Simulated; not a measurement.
# BF₂H₂N (SMILES NB(F)F): the energy over two coordinates

Aim: a rigid two-dimensional cut through the energy surface, over the angle B2–N1–H6 and the dihedral angle H5–N1–B2–F3.

Method: single points in def2-TZVPP; program: unnamed code, Gaussian basis.

Levels: PBE-D4, r2SCAN-D4, PBE0-D4, Hartree-Fock, MP2, CCSD, CCSD(T).

Cores are frozen in the correlated methods.

### 1 The starting structure

SMILES `NB(F)F`, 6 atoms, charge 0, spin multiplicity 1.

Atoms are counted from 1 here; the program's logs count them from 0.

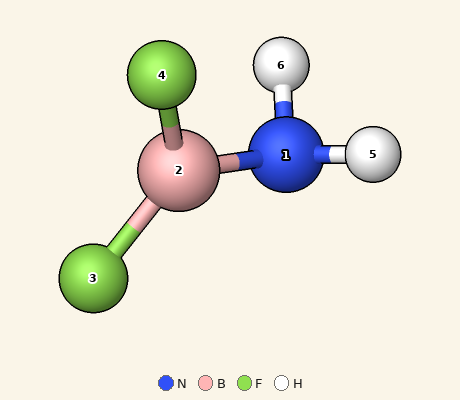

The starting geometry (nitrogen blue, boron pink, fluorine green, hydrogen white); atoms are numbered from 1 in the order of the file.

Coordinates:

```mol
BF2H2N
  3D, bonds by distance, orders not assigned

  6  5  0  0  0  0  0  0  0  0999 V2000
   -0.4781    0.6475   -0.2813 N   0  0
    0.0917   -0.6357    0.1156 B   0  0
   -0.6930   -1.8545   -0.0330 F   0  0
    1.5154   -0.6608    0.6376 F   0  0
    0.1047    1.1088   -1.0289 H   0  0
   -0.4986    1.3307    0.5439 H   0  0
  1  2  8  0
  1  5  8  0
  1  6  8  0
  2  3  8  0
  2  4  8  0
M  END
```

### 2 A first relaxation in a small basis

Contents of pre/in.yaml:

```yaml
crystal:
  periodic: [false, false, false]
  atoms:
    - {symbol: N, position_ang: [-0.478100, 0.647500, -0.281300]}
    - {symbol: B, position_ang: [0.091700, -0.635700, 0.115600]}
    - {symbol: F, position_ang: [-0.693000, -1.854500, -0.033000]}
    - {symbol: F, position_ang: [1.515400, -0.660800, 0.637600]}
    - {symbol: H, position_ang: [0.104700, 1.108800, -1.028900]}
    - {symbol: H, position_ang: [-0.498600, 1.330700, 0.543900]}
basis:
  gaussian: {orbitals: def2-SVP}
hamiltonian: {xc: pbe, dispersion: d4}
relax: {f_tol: 0.03, max_steps: 250}
```

No record of the launch command was kept for these runs.

The log in pre was not kept; the run's report gives a total energy of -7623.390308 eV.

Run time: 17 s. Hardware: 2 threads, shared host; peak memory 0.14 GiB.

Close pairs (by a distance rule), those that changed most:

```csv
bond,before (Å),after (Å),change (Å)
B2–F4,1.517,1.342,-0.175
B2–F3,1.457,1.342,-0.115
N1–B2,1.459,1.404,-0.055
N1–H6,1.072,1.018,-0.054
N1–H5,1.054,1.018,-0.036
```

### 3 Finding the minimum

Contents of relax/in.yaml:

```yaml
crystal:
  periodic: [false, false, false]
  atoms:
    - {symbol: N, position_ang: [-0.211967, 0.691907, -0.157695]}
    - {symbol: B, position_ang: [0.197357, -0.621418, 0.122546]}
    - {symbol: F, position_ang: [-0.674306, -1.540323, 0.565768]}
    - {symbol: F, position_ang: [1.473844, -1.000726, -0.043130]}
    - {symbol: H, position_ang: [0.431418, 1.405019, -0.494510]}
    - {symbol: H, position_ang: [-1.174246, 1.001541, -0.039079]}
basis:
  gaussian: {orbitals: def2-TZVP}
hamiltonian: {xc: pbe0, dispersion: d4}
relax: {f_tol: 0.005, max_steps: 200}
```

The log of the run, shortened:

```text
Functional definition: PBE0
  name "PBE0"
  cite "Adamo & Barone, J. Chem. Phys. 110, 6158 (1999) doi:10.1063/1.478522"
  cite "Perdew, Burke & Ernzerhof, Phys. Rev. Lett. 77, 3865 (1996) doi:10.1103/PhysRevLett.77.3865"
  parent pbe
[...]
724 factors; their error is unknown
[...]
mean field -7632.79966041 eV, -280.5002138227 hartree, gradient 3.7e-5 eV, S^2 0.000000; 0 other end points of the search recorded, 0 dependent functions left out
[...]
reference -7632.79968631 eV, -280.5002147746 hartree; 16, 16 occupied and 120, 120 virtual orbitals, 724 factors
[...]
reference -7632.82014624 eV, -280.5009666631 hartree; 16, 16 occupied and 120, 120 virtual orbitals, 724 factors
Total energy: -7632.87628866 eV, -280.5030298588 hartree
Atom 0 at    -0.210679     0.687583    -0.156839 Å, force    -0.000124     0.000513     0.000124 eV/Å
Atom 1 at     0.195307    -0.614682     0.121238 Å, force     0.000099    -0.000279     0.000104 eV/Å
Atom 2 at    -0.667372    -1.526102     0.560333 Å, force    -0.000080     0.000018    -0.000034 eV/Å
Atom 3 at     1.459676    -0.991767    -0.042723 Å, force     0.000036     0.000064    -0.000063 eV/Å
Atom 4 at     0.424955     1.389545    -0.488703 Å, force    -0.000006    -0.000177    -0.000057 eV/Å
Atom 5 at    -1.159787     0.991423    -0.039406 Å, force     0.000075    -0.000140    -0.000073 eV/Å
Dipole moment:    -0.165228     0.530091    -0.113088 e Å
```

Run time: 19 s. Hardware: 2 threads, shared host; peak memory 0.22 GiB.

Relaxation path:

```csv
step,energy from step 1 (eV),largest force component (eV/Å)
1,0.0000,0.6105
2,-0.0188,0.2190
3,-0.0206,0.0367
4,-0.0206,0.0356
5,-0.0201,0.1156
6,-0.0206,0.0005
```

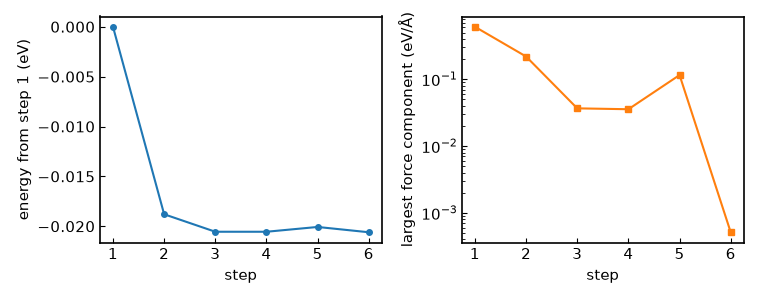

Energy and force, step by step.

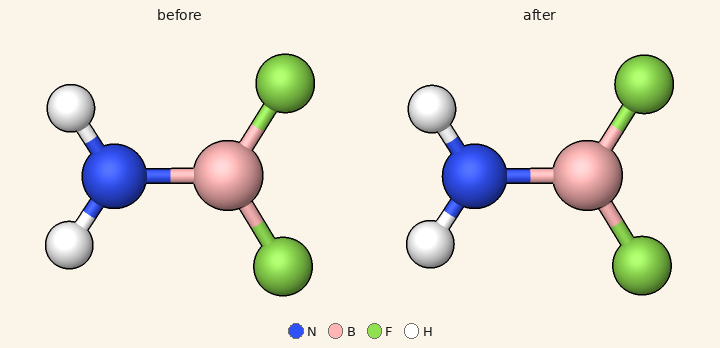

The geometry before (left) and after (right).

Distances of close pairs at the start and the end, largest changes first:

```csv
bond,before (Å),after (Å),change (Å)
N1–H6,1.018,1.003,-0.014
N1–H5,1.018,1.003,-0.014
B2–F4,1.342,1.330,-0.012
B2–F3,1.342,1.330,-0.012
N1–B2,1.404,1.392,-0.012
```

### 4 The minimum at every level

Contents of min-pbe-tzvpp/in.yaml:

```yaml
crystal:
  periodic: [false, false, false]
  atoms:
    - {symbol: N, position_ang: [-0.210679, 0.687583, -0.156839]}
    - {symbol: B, position_ang: [0.195307, -0.614682, 0.121238]}
    - {symbol: F, position_ang: [-0.667372, -1.526102, 0.560333]}
    - {symbol: F, position_ang: [1.459676, -0.991767, -0.042723]}
    - {symbol: H, position_ang: [0.424955, 1.389545, -0.488703]}
    - {symbol: H, position_ang: [-1.159787, 0.991423, -0.039406]}
basis:
  gaussian: {orbitals: def2-TZVPP}
hamiltonian: {xc: pbe, dispersion: d4}
```

min-r2scan-tzvpp/in.yaml differs from min-pbe-tzvpp/in.yaml so:

```diff
-hamiltonian: {xc: pbe, dispersion: d4}
+hamiltonian: {xc: r2scan, dispersion: d4}
```

min-pbe0-tzvpp/in.yaml:

```diff
-hamiltonian: {xc: pbe, dispersion: d4}
+hamiltonian: {xc: pbe0, dispersion: d4}
```

min-b3lyp-tzvpp/in.yaml:

```diff
-hamiltonian: {xc: pbe, dispersion: d4}
+hamiltonian: {xc: {name: B3LYP}, dispersion: d4}
```

min-wb97mv-tzvpp/in.yaml:

```diff
-hamiltonian: {xc: pbe, dispersion: d4}
+hamiltonian: {xc: {name: wB97M-V}}
```

min-ccsdt-tzvpp/in.yaml:

```diff
-hamiltonian: {xc: pbe, dispersion: d4}
+correlation: {method: ccsd_t}
```

min-pbe-tzvpp printed, shortened:

```text
Functional definition: PBE
  name "PBE"
[... 2 set-up lines as earlier in the session ...]
[...]
754 factors; their error is unknown
[...]
mean field -7632.59929662 eV, -280.4928505892 hartree, gradient 9.7e-6 eV, S^2 0.000000; 0 other end points of the search recorded, 0 dependent functions left out
reference -7632.59933377 eV, -280.4928519543 hartree; 16, 16 occupied and 136, 136 virtual orbitals, 754 factors
Total energy: -7632.66794411 eV, -280.4953733379 hartree
```

min-r2scan-tzvpp printed, shortened:

```text
Functional definition: r2SCAN
  name "r2SCAN"
  cite "Furness, Kaplan, Ning, Perdew & Sun, J. Phys. Chem. Lett. 11, 8208 (2020) doi:10.1021/acs.jpclett.0c02405"
  cite "Furness, Kaplan, Ning, Perdew & Sun, J. Phys. Chem. Lett. 11, 9248 (2020) doi:10.1021/acs.jpclett.0c03077"
  parent r2scan
[...]
754 factors; their error is unknown
[...]
mean field -7637.24486978 eV, -280.6635722539 hartree, gradient 9.9e-6 eV, S^2 0.000000; 0 other end points of the search recorded, 0 dependent functions left out
reference -7637.24488034 eV, -280.6635726419 hartree; 16, 16 occupied and 136, 136 virtual orbitals, 754 factors
Total energy: -7637.26092138 eV, -280.6641621394 hartree
```

Output in min-pbe0-tzvpp, shortened:

```text
[... 5 set-up lines as earlier in the session ...]
[...]
754 factors; their error is unknown
[...]
mean field -7632.86215794 eV, -280.5025105645 hartree, gradient 1.1e-5 eV, S^2 0.000000; 0 other end points of the search recorded, 0 dependent functions left out
reference -7632.86218432 eV, -280.5025115341 hartree; 16, 16 occupied and 136, 136 virtual orbitals, 754 factors
Total energy: -7632.91832674 eV, -280.5045747299 hartree
```

min-b3lyp-tzvpp printed, shortened:

```text
Functional definition: B3LYP
  name "B3LYP"
  cite "Stephens, Devlin, Chabalowski & Frisch, J. Phys. Chem. 98, 11623 (1994) doi:10.1021/j100096a001"
  cite "Becke, Phys. Rev. A 38, 3098 (1988) doi:10.1103/PhysRevA.38.3098"
  cite "Lee, Yang & Parr, Phys. Rev. B 37, 785 (1988) doi:10.1103/PhysRevB.37.785"
  cite "Vosko, Wilk & Nusair, Can. J. Phys. 58, 1200 (1980) doi:10.1139/p80-159"
[...]
754 factors; their error is unknown
[...]
mean field -7640.93574352 eV, -280.7992093623 hartree, gradient 5.1e-6 eV, S^2 0.000000; 0 other end points of the search recorded, 0 dependent functions left out
reference -7640.93595334 eV, -280.7992170729 hartree; 16, 16 occupied and 136, 136 virtual orbitals, 754 factors
Total energy: -7641.04658771 eV, -280.8032828111 hartree
```

min-wb97mv-tzvpp printed, shortened:

```text
Functional definition: wB97M-V
  name "wB97M-V"
  cite "Mardirossian & Head-Gordon, J. Chem. Phys. 144, 214110 (2016) doi:10.1063/1.4952647"
  cite "Becke, J. Chem. Phys. 107, 8554 (1997) doi:10.1063/1.475007"
  cite "Vydrov & Van Voorhis, J. Chem. Phys. 133, 244103 (2010) doi:10.1063/1.3521275"
  # Of w^i u^j: cxij and so on, Table III.
[...]
  gx(w, u) = 1 - cx + cx01*u + cx10*w
[...]
      + integral(e_c_pw_mod_opposite_spin*gos(b97_w_opposite, b97_u_opposite)) + vv10(b, c)
754 factors; their error is unknown
172 factors; integrals over basis functions are off by at most 1.0e-5 eV
[...]
mean field -7638.64790204 eV, -280.7151327385 hartree, gradient 4.2e-5 eV, S^2 0.000000; 0 other end points of the search recorded, 0 dependent functions left out
reference -7638.64794437 eV, -280.7151342942 hartree; 16, 16 occupied and 136, 136 virtual orbitals, 754 factors
Total energy: -7638.64794437 eV, -280.7151342942 hartree
```

Log of min-ccsdt-tzvpp, shortened:

```text
Functional definition: HF
  name "HF"
  cite "Fock, Z. Phys. 61, 126 (1930) doi:10.1007/BF01340294"
[... 1 set-up line as earlier in the session ...]
[...]
958 factors; integrals over basis functions are off by at most 1.3e-3 eV
[...]
mean field -7605.19899331 eV, -279.4859080151 hartree, gradient 3.0e-6 eV, S^2 0.000000; 0 other end points of the search recorded, 0 dependent functions left out
4 core orbitals not correlated: weight in the atoms' cores, before any rotation towards them, 1.000 or more for the frozen orbitals, at most 0.000 for the correlated occupied ones
reference -7605.19899331 eV, -279.4859080151 hartree; 12, 12 occupied and 136, 136 virtual orbitals, 958 factors
second order -21.81782335 eV of doubles, -0.00000000 eV of singles
cycle   1  -21.64281058 eV  change    1.8e-1 eV  update   8.5e-2
[...]
cycle   9  -22.11125141 eV  change    6.4e-7 eV  update   1.3e-5
perturbative correction -0.68547815 eV, -0.0251908575 hartree
Total energy: -7627.99572287 eV, -280.3236723744 hartree
```

Times: 1.9 s (min-pbe-tzvpp), 3.8 s (min-r2scan-tzvpp), 2.3 s (min-pbe0-tzvpp), 2.5 s (min-b3lyp-tzvpp), 7.5 s (min-wb97mv-tzvpp), 42 s (min-ccsdt-tzvpp) on 2 threads, shared host; peak memory 1.1 GiB.

At the minimum the angle B2–N1–H6 is 122.4° and the dihedral angle H5–N1–B2–F3 is 180.0°.

### 5 B2–N1–H6 = 104.4°, H5–N1–B2–F3 = -170.0°

Contents of ccsdt-tzvpp/in.yaml:

```yaml
crystal:
  periodic: [false, false, false]
  atoms:
    - {symbol: N, position_ang: [-0.210679, 0.687583, -0.156839]}
    - {symbol: B, position_ang: [-0.226648, -0.651998, 0.221728]}
    - {symbol: F, position_ang: [-1.371312, -1.293620, 0.435674]}
    - {symbol: F, position_ang: [0.902210, -1.335803, 0.382341]}
    - {symbol: H, position_ang: [0.424955, 1.389545, -0.488703]}
    - {symbol: H, position_ang: [-1.159787, 0.991423, -0.039406]}
basis:
  gaussian: {orbitals: def2-TZVPP}
correlation: {method: ccsd_t}
```

The log of the run, shortened:

```text
[... 4 set-up lines as earlier in the session ...]
[...]
959 factors; integrals over basis functions are off by at most 1.4e-3 eV
[...]
mean field -7604.91314291 eV, -279.4754032067 hartree, gradient 2.9e-6 eV, S^2 0.000000; 0 other end points of the search recorded, 0 dependent functions left out
4 core orbitals not correlated: weight in the atoms' cores, before any rotation towards them, 1.000 or more for the frozen orbitals, at most 0.000 for the correlated occupied ones
reference -7604.91314291 eV, -279.4754032067 hartree; 12, 12 occupied and 136, 136 virtual orbitals, 959 factors
second order -21.85134869 eV of doubles, -0.00000000 eV of singles
cycle   1  -21.66864617 eV  change    1.8e-1 eV  update   8.5e-2
[...]
cycle   9  -22.13874407 eV  change   -1.1e-6 eV  update   1.5e-5
perturbative correction -0.68943171 eV, -0.0253361481 hartree
Total energy: -7627.74131869 eV, -280.3143231931 hartree
```

It took 42 s on 2 threads, shared host; peak memory 1.1 GiB.

The other levels were run on the same coordinates; their logs were not kept, and their results stand in the tables.

### 6 B2–N1–H6 = 104.4°, H5–N1–B2–F3 = -140.0°

Contents of ccsdt-tzvpp/in.yaml:

```yaml
crystal:
  periodic: [false, false, false]
  atoms:
    - {symbol: N, position_ang: [-0.210679, 0.687583, -0.156839]}
    - {symbol: B, position_ang: [-0.226648, -0.651998, 0.221728]}
    - {symbol: F, position_ang: [-1.234711, -1.450853, -0.114943]}
    - {symbol: F, position_ang: [0.765612, -1.178570, 0.932957]}
    - {symbol: H, position_ang: [0.424955, 1.389545, -0.488703]}
    - {symbol: H, position_ang: [-1.159787, 0.991423, -0.039406]}
basis:
  gaussian: {orbitals: def2-TZVPP}
correlation: {method: ccsd_t}
```

The log of the run, shortened:

```text
[... 4 set-up lines as earlier in the session ...]
[...]
959 factors; integrals over basis functions are off by at most 1.3e-3 eV
[...]
mean field -7604.60118434 eV, -279.4639389407 hartree, gradient 1.8e-6 eV, S^2 0.000000; 0 other end points of the search recorded, 0 dependent functions left out
4 core orbitals not correlated: weight in the atoms' cores, before any rotation towards them, 1.000 or more for the frozen orbitals, at most 0.000 for the correlated occupied ones
reference -7604.60118434 eV, -279.4639389407 hartree; 12, 12 occupied and 136, 136 virtual orbitals, 959 factors
second order -21.85220645 eV of doubles, -0.00000000 eV of singles
cycle   1  -21.66701665 eV  change    1.9e-1 eV  update   8.6e-2
[...]
cycle   9  -22.13840617 eV  change   -2.0e-5 eV  update   2.4e-5
perturbative correction -0.69006169 eV, -0.0253592994 hartree
Total energy: -7627.42965220 eV, -280.3028696608 hartree
```

It took 42 s on 2 threads, shared host; peak memory 1.1 GiB.

### 7 B2–N1–H6 = 104.4°, H5–N1–B2–F3 = -110.0°

Contents of ccsdt-tzvpp/in.yaml:

```yaml
crystal:
  periodic: [false, false, false]
  atoms:
    - {symbol: N, position_ang: [-0.210679, 0.687583, -0.156839]}
    - {symbol: B, position_ang: [-0.226648, -0.651998, 0.221728]}
    - {symbol: F, position_ang: [-0.830116, -1.571606, -0.525168]}
    - {symbol: F, position_ang: [0.361023, -1.057817, 1.343182]}
    - {symbol: H, position_ang: [0.424955, 1.389545, -0.488703]}
    - {symbol: H, position_ang: [-1.159787, 0.991423, -0.039406]}
basis:
  gaussian: {orbitals: def2-TZVPP}
correlation: {method: ccsd_t}
```

The log of the run, shortened:

```text
[... 4 set-up lines as earlier in the session ...]
[...]
959 factors; integrals over basis functions are off by at most 1.1e-3 eV
[...]
mean field -7604.18327957 eV, -279.4485812237 hartree, gradient 1.7e-6 eV, S^2 0.000000; 0 other end points of the search recorded, 0 dependent functions left out
4 core orbitals not correlated: weight in the atoms' cores, before any rotation towards them, 1.000 or more for the frozen orbitals, at most 0.000 for the correlated occupied ones
reference -7604.18327957 eV, -279.4485812237 hartree; 12, 12 occupied and 136, 136 virtual orbitals, 959 factors
second order -21.84201944 eV of doubles, -0.00000000 eV of singles
cycle   1  -21.65568521 eV  change    1.9e-1 eV  update   8.6e-2
[...]
cycle  10  -22.12720575 eV  change   -2.0e-6 eV  update   1.0e-5
perturbative correction -0.68863314 eV, -0.0253068010 hartree
Total energy: -7626.99911846 eV, -280.2870478377 hartree
```

Wall time 43 s (2 threads, shared host); peak memory 1.1 GiB.

### 8 B2–N1–H6 = 104.4°, H5–N1–B2–F3 = -80.0°

Contents of ccsdt-tzvpp/in.yaml:

```yaml
crystal:
  periodic: [false, false, false]
  atoms:
    - {symbol: N, position_ang: [-0.210679, 0.687583, -0.156839]}
    - {symbol: B, position_ang: [-0.226648, -0.651998, 0.221728]}
    - {symbol: F, position_ang: [-0.265940, -1.623523, -0.685080]}
    - {symbol: F, position_ang: [-0.203150, -1.005899, 1.503097]}
    - {symbol: H, position_ang: [0.424955, 1.389545, -0.488703]}
    - {symbol: H, position_ang: [-1.159787, 0.991423, -0.039406]}
basis:
  gaussian: {orbitals: def2-TZVPP}
correlation: {method: ccsd_t}
```

The log of the run, shortened:

```text
[... 4 set-up lines as earlier in the session ...]
[...]
958 factors; integrals over basis functions are off by at most 1.2e-3 eV
[...]
mean field -7604.10103307 eV, -279.4455587205 hartree, gradient 1.5e-6 eV, S^2 0.000000; 0 other end points of the search recorded, 0 dependent functions left out
4 core orbitals not correlated: weight in the atoms' cores, before any rotation towards them, 1.000 or more for the frozen orbitals, at most 0.000 for the correlated occupied ones
reference -7604.10103307 eV, -279.4455587205 hartree; 12, 12 occupied and 136, 136 virtual orbitals, 958 factors
second order -21.83812941 eV of doubles, -0.00000000 eV of singles
cycle   1  -21.65190656 eV  change    1.9e-1 eV  update   8.7e-2
[...]
cycle   9  -22.12313513 eV  change   -2.2e-5 eV  update   2.6e-5
perturbative correction -0.68800073 eV, -0.0252835605 hartree
Total energy: -7626.91216893 eV, -280.2838525013 hartree
```

It took 42 s on 2 threads, shared host; peak memory 1.1 GiB.

### 9 B2–N1–H6 = 104.4°, H5–N1–B2–F3 = -50.0°

Contents of ccsdt-tzvpp/in.yaml:

```yaml
crystal:
  periodic: [false, false, false]
  atoms:
    - {symbol: N, position_ang: [-0.210679, 0.687583, -0.156839]}
    - {symbol: B, position_ang: [-0.226648, -0.651998, 0.221728]}
    - {symbol: F, position_ang: [0.306647, -1.592693, -0.551832]}
    - {symbol: F, position_ang: [-0.775736, -1.036728, 1.369853]}
    - {symbol: H, position_ang: [0.424955, 1.389545, -0.488703]}
    - {symbol: H, position_ang: [-1.159787, 0.991423, -0.039406]}
basis:
  gaussian: {orbitals: def2-TZVPP}
correlation: {method: ccsd_t}
```

The log of the run, shortened:

```text
[... 4 set-up lines as earlier in the session ...]
[...]
959 factors; integrals over basis functions are off by at most 1.1e-3 eV
[...]
mean field -7604.45242808 eV, -279.4584722489 hartree, gradient 1.9e-6 eV, S^2 0.000000; 0 other end points of the search recorded, 0 dependent functions left out
4 core orbitals not correlated: weight in the atoms' cores, before any rotation towards them, 1.000 or more for the frozen orbitals, at most 0.000 for the correlated occupied ones
reference -7604.45242808 eV, -279.4584722489 hartree; 12, 12 occupied and 136, 136 virtual orbitals, 959 factors
second order -21.85024770 eV of doubles, -0.00000000 eV of singles
cycle   1  -21.66433963 eV  change    1.9e-1 eV  update   8.6e-2
[...]
cycle  10  -22.13603576 eV  change   -5.1e-6 eV  update   8.0e-6
perturbative correction -0.68987020 eV, -0.0253522624 hartree
Total energy: -7627.27833404 eV, -280.2973088210 hartree
```

Wall time 43 s (2 threads, shared host); peak memory 1.1 GiB.

### 10 B2–N1–H6 = 104.4°, H5–N1–B2–F3 = -20.0°

Contents of ccsdt-tzvpp/in.yaml:

```yaml
crystal:
  periodic: [false, false, false]
  atoms:
    - {symbol: N, position_ang: [-0.210679, 0.687583, -0.156839]}
    - {symbol: B, position_ang: [-0.226648, -0.651998, 0.221728]}
    - {symbol: F, position_ang: [0.734222, -1.487377, -0.161127]}
    - {symbol: F, position_ang: [-1.203311, -1.142043, 0.979153]}
    - {symbol: H, position_ang: [0.424955, 1.389545, -0.488703]}
    - {symbol: H, position_ang: [-1.159787, 0.991423, -0.039406]}
basis:
  gaussian: {orbitals: def2-TZVPP}
correlation: {method: ccsd_t}
```

The log of the run, shortened:

```text
[... 4 set-up lines as earlier in the session ...]
[...]
959 factors; integrals over basis functions are off by at most 1.3e-3 eV
[...]
mean field -7604.84465953 eV, -279.4728864889 hartree, gradient 3.4e-6 eV, S^2 0.000000; 0 other end points of the search recorded, 0 dependent functions left out
4 core orbitals not correlated: weight in the atoms' cores, before any rotation towards them, 1.000 or more for the frozen orbitals, at most 0.000 for the correlated occupied ones
reference -7604.84465953 eV, -279.4728864889 hartree; 12, 12 occupied and 136, 136 virtual orbitals, 959 factors
second order -21.85206525 eV of doubles, -0.00000000 eV of singles
cycle   1  -21.66870899 eV  change    1.8e-1 eV  update   8.5e-2
[...]
cycle   9  -22.13915714 eV  change   -5.5e-6 eV  update   1.7e-5
perturbative correction -0.68968976 eV, -0.0253456313 hartree
Total energy: -7627.67350644 eV, -280.3118311387 hartree
```

Wall time 42 s (2 threads, shared host); peak memory 1.1 GiB.

### 11 B2–N1–H6 = 110.4°, H5–N1–B2–F3 = -170.0°

Contents of ccsdt-tzvpp/in.yaml:

```yaml
crystal:
  periodic: [false, false, false]
  atoms:
    - {symbol: N, position_ang: [-0.210679, 0.687583, -0.156839]}
    - {symbol: B, position_ang: [-0.084031, -0.654199, 0.191912]}
    - {symbol: F, position_ang: [-1.153472, -1.409936, 0.421833]}
    - {symbol: F, position_ang: [1.110715, -1.226066, 0.307049]}
    - {symbol: H, position_ang: [0.424955, 1.389545, -0.488703]}
    - {symbol: H, position_ang: [-1.159787, 0.991423, -0.039406]}
basis:
  gaussian: {orbitals: def2-TZVPP}
correlation: {method: ccsd_t}
```

The log of the run, shortened:

```text
[... 4 set-up lines as earlier in the session ...]
[...]
959 factors; integrals over basis functions are off by at most 1.2e-3 eV
[...]
mean field -7605.05834602 eV, -279.4807393227 hartree, gradient 3.0e-6 eV, S^2 0.000000; 0 other end points of the search recorded, 0 dependent functions left out
4 core orbitals not correlated: weight in the atoms' cores, before any rotation towards them, 1.000 or more for the frozen orbitals, at most 0.000 for the correlated occupied ones
reference -7605.05834602 eV, -279.4807393227 hartree; 12, 12 occupied and 136, 136 virtual orbitals, 959 factors
second order -21.83304646 eV of doubles, -0.00000000 eV of singles
cycle   1  -21.65451370 eV  change    1.8e-1 eV  update   8.5e-2
[...]
cycle   9  -22.12376683 eV  change   -1.1e-6 eV  update   1.4e-5
perturbative correction -0.68729208 eV, -0.0252575182 hartree
Total energy: -7627.86940493 eV, -280.3190302757 hartree
```

It took 44 s on 2 threads, shared host; peak memory 1.1 GiB.

(Continued in part 2 of 4.)
